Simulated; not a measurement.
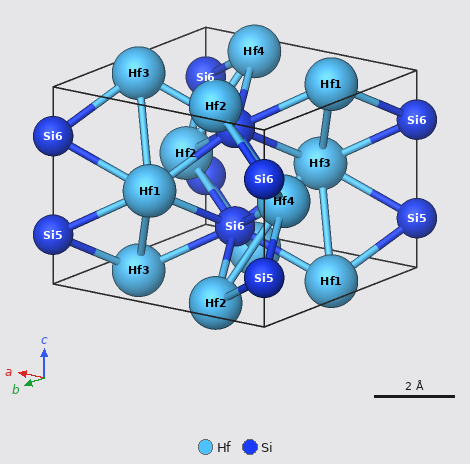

*The input geometry (ball-and-stick view of the cell 2 times as large as that of the calculation, set on its symmetry axes, seen at an oblique angle; atoms are numbered from 1 in the order of the input). An atom can appear more than once, as a periodic image.*

# Hf$_{2}$Si: single-point calculation

Hf$_{2}$Si (I4/mcm, 6 atoms in the cell), computed with DFT PBE, scalar-relativistic, plane waves, PAW, no spin polarisation.

The structure derives from a Materials Project entry. Figures and captions count atoms from 1; the log counts them from 0 in places.

Log:
```
Engine: dft, x86_64-unknown-linux-gnu
Pseudopotentials: kind: paw
Pseudopotential: Hf, paw, valence charge 26, recommended cutoff 420 eV (normal), Hf.paw
Pseudopotential: Si, paw, valence charge 4, recommended cutoff 420 eV (normal), Si.paw
Functional definition: PBE
  parameter kappa = 0.804
  parameter beta = 0.06672455060314922
  exchange = pbe_x(kappa = kappa, mu = beta*pi^2/3)
  correlation = pbe_c(beta = beta)
Crystal: 6 atoms, lattice volume = 110.833 Å³
Basis set: ecut = 420 eV, 2153 PW (Γ), exchange–correlation on 72×72×72 points (8 copies of the dense FFT grid, shifted against one another)
Bands: 68, of which v1, the nominal top of the filled ones, is band 56 counted from 1 (55 counted from 0)
Symmetry: 16 space group operations
Space group: I4/mcm (ITA 140), of the structure as read, at distance tolerance 4.8e-5 Å
k-points: 13 of 64
Non-local potential: Hf, projectors of the file, l = 0: 3, l = 1: 2, l = 2: 2, l = 3: 3
Non-local potential: Si, projectors of the file, l = 0: 2, l = 1: 2, l = 2: 2
PAW form: soft (Blöchl's): semilocal exchange-correlation on the pseudo side does not see the compensation charge
PAW one-centre angular grid: Hf, 590 points (default); XC on 64 Gauss nodes
PAW one-centre angular grid: Si, 110 points (default); XC on 64 Gauss nodes
Initial density: superposition of atomic densities (neutral atoms: chi_scale 0, normalization atom), corrected by the library's trained network
Initial wavefunctions: pseudopotential atomic-orbital guess
Functional: x = pbe(κ = 0.804, μ = 0.2195149727645171), c = pbe(β = 0.06672455060314922)
SCF iter   1: F=—  HF=-64161.531214 eV  |F-HF|=—  |Δ(HF+E_count)|=         —  Δρ=4.91e-3  dr2=6.27e-2  ethr=1.77e-3  ⟨swp⟩=5.4  Hψ=2954  notcnv=0  defer=7
preconditioner: auto → Kerker (q_TF=auto, 2.733 Å⁻¹)  [metal: Δε(μ)=0.038 eV  Ē_g=16.971 eV  σ=0.100 eV  W_gap=0.21  n_scr=38 (ndim 8)  ℏωp=36.0 eV  f_vac=0.000  D(μ)=2.69/eV (n_scr^D=16)]
SCF iter   2: F=—  HF=-64161.522727 eV  |F-HF|=—  |Δ(HF+E_count)|=   8.49e-3  Δρ=3.05e-3  dr2=2.78e-2  ethr=5.60e-5  ⟨swp⟩=1.6  Hψ=1043  notcnv=0  defer=9
SCF iter   3: F=—  HF=-64161.516212 eV  |F-HF|=—  |Δ(HF+E_count)|=   6.52e-3  Δρ=5.22e-4  dr2=2.60e-4  ethr=2.48e-5  ⟨swp⟩=2.0  Hψ=971  notcnv=0  defer=9
SCF iter   4: F=—  HF=-64161.516093 eV  |F-HF|=—  |Δ(HF+E_count)|=   1.18e-4  Δρ=3.61e-4  dr2=1.36e-4  ethr=2.32e-7  ⟨swp⟩=2.1  Hψ=1550  notcnv=0  defer=9
SCF iter   5: F=—  HF=-64161.515965 eV  |F-HF|=—  |Δ(HF+E_count)|=   1.28e-4  Δρ=1.21e-4  dr2=2.18e-5  ethr=1.21e-7  ⟨swp⟩=2.0  Hψ=1506  notcnv=0  defer=9
SCF iter   6: F=—  HF=-64161.515963 eV  |F-HF|=—  |Δ(HF+E_count)|=   2.41e-6  Δρ=2.93e-5  dr2=1.85e-6  ethr=1.95e-8  ⟨swp⟩=3.0  Hψ=1555  notcnv=0  defer=9
SCF iter   7: F=—  HF=-64161.515962 eV  |F-HF|=—  |Δ(HF+E_count)|=   3.84e-7  Δρ=7.27e-6  dr2=5.53e-8  ethr=8.93e-11  ⟨swp⟩=9.2  Hψ=4735  notcnv=0
SCF iter   8: F=-64161.515962 eV  HF=-64161.515962 eV  |F-HF|=3.35e-10  |Δ(HF+E_count)|=   6.70e-8  Δρ=1.73e-6  dr2=2.80e-9  ethr=4.94e-11  ⟨swp⟩=4.8  Hψ=3383  notcnv=0
SCF 1 converged in 8 iterations: F = -64161.515962 eV  dr2 = 2.80e-9
  greatest PAW one-centre occupation: 0.998 electrons in one spin orbital (limit 2), on the Hf atom at site 2 (counted from 0), in its partial waves of l = 0
SCF converged after 8 iterations
Free energy (F): -64161.515962 eV
Harris-Foulkes:  -64161.515962 eV  (|F-HF|=3.35e-10)
Internal energy: -64161.502338 eV  (E = F + TS)
E sigma→0 (E₀):  -64161.509150 eV
Entropy (-TS):   -0.013624 eV (-2.271 meV/atom)
Fermi energy:    18.301234 eV
--- Per-component energies (eV) ---
  E_band       = 136.196004
  E_kinetic    = 1780.936206
  E_local      = -22112.790190  (includes V_loc(G=0)·N_el)
  E_nonlocal   = -4925.890997
  E_hartree    = 10435.363649
  E_xc         = -1314.548357
  E_vxc        = -1163.766868  (∫ρ·V_xc dr)
  E_paw        = -28735.635781  (= ΣΔE_a)
  E_vpaw       = 5686.983789  (= ΣTr[D̂ρ^β])
  E_aug_tail   = 0.000006  (compensation charges beyond the density's cutoff)
  E_ewald      = -19288.936874
  E_smearing   = -0.013624  (= −TS)
  E_closure    = 0.000000  (closes the sum)
  Σ components = -64161.515962   (vs F -64161.515962, Δ=0.00e0)
--- Forces (eV/Å), atoms counted from 1 ---
  atom   1  Hf     0.08113581    -0.08113581     0.00000000
  atom   2  Hf    -0.08113581    -0.08113581     0.00000000
  atom   3  Hf    -0.08113581     0.08113581     0.00000000
  atom   4  Hf     0.08113581     0.08113581     0.00000000
  atom   5  Si    -0.00000000     0.00000000     0.00000000
  atom   6  Si     0.00000000    -0.00000000     0.00000000
  max |Σ_I F_I| component: 9.71e-17 eV/Å
--- Stress (GPa, compression-positive) ---
        1.695094       0.000000       0.000000
        0.000000       1.695094      -0.000000
        0.000000       0.000000       3.001490
  P = ⅓ Tr σ = 2.1306 GPa (21.306 kbar)
--- Band table (eV; the first three rows and the last of 13) ---
  k-point 0: bands = ["-43.0262", "-42.9918", "-42.9522", "-42.9522", "-11.9553", "-11.9479", "-11.8147", "-11.8147", "-11.7871", "-11.7871", "-11.6854", "-11.6616", "-11.6556", "-11.3500", "-11.3408", "-11.3408", "6.9698", "7.0101", "7.0109", "7.0126", "7.0151", "7.0212", "7.0212", "7.0258", "7.0289", "7.0289", "7.0317", "7.0317", "7.0357", "7.0369", "7.0399", "7.0455", "7.0472", "7.0472", "7.0480", "7.0521", "7.0525", "7.0529", "7.0529", "7.0606", "7.0783", "7.0783", "7.0823", "7.0823", "7.7772", "12.3436", "14.4070", "14.7326", "15.1422", "15.1422", "16.9758", "16.9758", "17.0775", "17.0775", "17.3381", "17.4618", "20.3856", "20.4438", "20.4497", "20.9040", "20.9040", "20.9996", "20.9996", "21.8406", "22.6591", "23.5702", "24.0574", "24.2305"]
  k-point 1: bands = ["-43.0201", "-42.9898", "-42.9604", "-42.9522", "-11.9678", "-11.9169", "-11.8623", "-11.8083", "-11.7880", "-11.7680", "-11.6970", "-11.6541", "-11.5571", "-11.4148", "-11.3715", "-11.3423", "6.9880", "7.0072", "7.0105", "7.0145", "7.0165", "7.0178", "7.0184", "7.0257", "7.0293", "7.0324", "7.0331", "7.0359", "7.0363", "7.0370", "7.0382", "7.0438", "7.0449", "7.0503", "7.0504", "7.0505", "7.0528", "7.0544", "7.0562", "7.0603", "7.0713", "7.0758", "7.0783", "7.0831", "8.1456", "12.5702", "13.2951", "13.9444", "15.6374", "15.8258", "16.6194", "17.0610", "17.0746", "17.0917", "17.1915", "17.5136", "19.8027", "20.1080", "20.2810", "20.2957", "20.6817", "21.5553", "22.7238", "22.7755", "23.2237", "23.3138", "23.7259", "24.1431"]
  k-point 2: bands = ["-43.0136", "-42.9784", "-42.9784", "-42.9522", "-11.9752", "-11.9072", "-11.8090", "-11.8031", "-11.7889", "-11.7765", "-11.7504", "-11.6298", "-11.4887", "-11.4480", "-11.4339", "-11.3443", "7.0040", "7.0042", "7.0076", "7.0102", "7.0141", "7.0153", "7.0271", "7.0313", "7.0319", "7.0335", "7.0340", "7.0350", "7.0366", "7.0384", "7.0391", "7.0397", "7.0453", "7.0478", "7.0514", "7.0541", "7.0554", "7.0562", "7.0584", "7.0594", "7.0634", "7.0642", "7.0782", "7.0838", "8.6337", "12.3264", "12.8446", "13.6747", "15.9349", "15.9988", "16.1940", "16.2270", "16.9147", "17.2800", "17.6813", "17.9078", "19.6796", "19.7148", "20.0304", "20.5177", "21.3020", "21.8158", "22.5721", "23.1738", "23.2749", "23.2876", "23.3406", "23.9684"]
  k-point 12: bands = ["-42.9895", "-42.9784", "-42.9784", "-42.9764", "-12.0215", "-11.9591", "-11.8924", "-11.7347", "-11.7347", "-11.7070", "-11.6576", "-11.5938", "-11.4827", "-11.4827", "-11.4483", "-11.4483", "7.0009", "7.0090", "7.0154", "7.0154", "7.0172", "7.0172", "7.0202", "7.0227", "7.0333", "7.0355", "7.0383", "7.0383", "7.0417", "7.0417", "7.0468", "7.0469", "7.0501", "7.0504", "7.0504", "7.0517", "7.0517", "7.0539", "7.0541", "7.0592", "7.0592", "7.0617", "7.0677", "7.0727", "9.2725", "12.7505", "13.3404", "13.3404", "13.4409", "15.9391", "16.3606", "16.3606", "17.4743", "17.8884", "18.3737", "18.6886", "18.7479", "18.7479", "19.7133", "19.7992", "20.1002", "20.1002", "22.9370", "22.9625", "23.4044", "23.4044", "23.4577", "23.4577"]
```

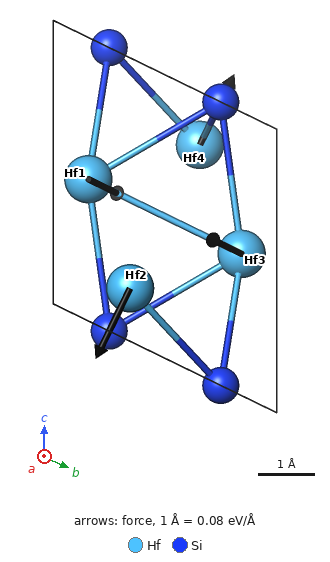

*Forces on the atoms as black arrows (ball-and-stick view of the cell of the calculation, along the a axis; atoms are numbered from 1 in the order of the input).*

The largest act on all 4 Hf atoms (0.11 eV/Å). The geometry is not a stationary point of this energy.

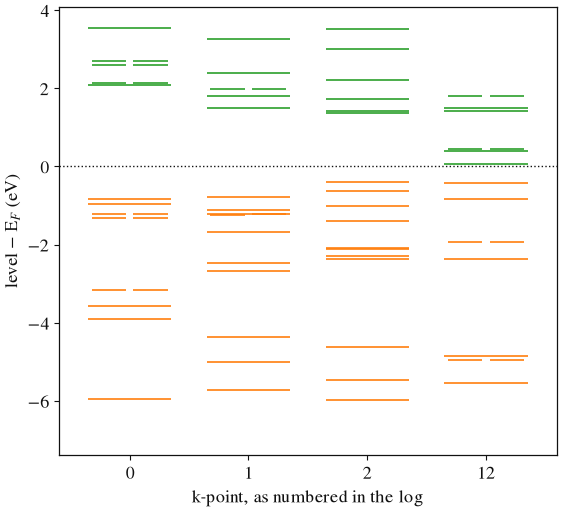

*Kohn–Sham levels near the Fermi level (dotted) at the few k-points that the log prints; levels within 0.02 eV of each other stand side by side.*

The system is metallic on the full mesh.

This output came from the following input.

Input file:
```yaml
crystal:
  lattice:
    - [-3.2753520576, 3.2753520576, 2.5828232618]
    - [3.2753520576, -3.2753520576, 2.5828232618]
    - [3.2753520576, 3.2753520576, -2.5828232618]
  atoms:
    - { symbol: Hf, position: [0.34351362, 0.15648638, 0.5] }
    - { symbol: Hf, position: [0.84351362, 0.34351362, 0.18702724] }
    - { symbol: Hf, position: [0.65648638, 0.84351362, 0.5] }
    - { symbol: Hf, position: [0.15648638, 0.65648638, 0.81297276] }
    - { symbol: Si, position: [0.25, 0.25, 0.0] }
    - { symbol: Si, position: [0.75, 0.75, 0.0] }
basis:
  ecutwfc: 420
kpoints:
  mp_grid: { grid: [4, 4, 4] }
hamiltonian:
  xc: pbe
scf:
  occupations: { method: gaussian, width: 0.1 }
output:
  forces: true
  stress: true
  eigenvalues: true
```

Launch command:
```bash
dft run input.yaml --threads 8 --pin off --max-ram 15360MiB --backend cpu --events-out ev --progress --plain --runs-dir out
```

Results in brief:

| quantity | value |
| --- | --- |
| outcome | converged |
| space group (tolerance 0.01 Å) | I4/mcm (140) |
| electrons treated | 112 |
| free energy | −64161.5160 eV |
| Fermi energy | 18.301 eV |
| gap on the k-point mesh | none (metallic) |
| pressure | 2.13 GPa |
| largest force (length of the vector) | 0.115 eV/Å |
| hardware | 8 threads of AMD EPYC (Zen 3), 24 GiB of memory available, shared host |
| wall time | 1.1 s (CPU time 6.4 s) |
| peak memory | 0.71 GiB |

Spin–orbit coupling is left out, which matters for Hf.
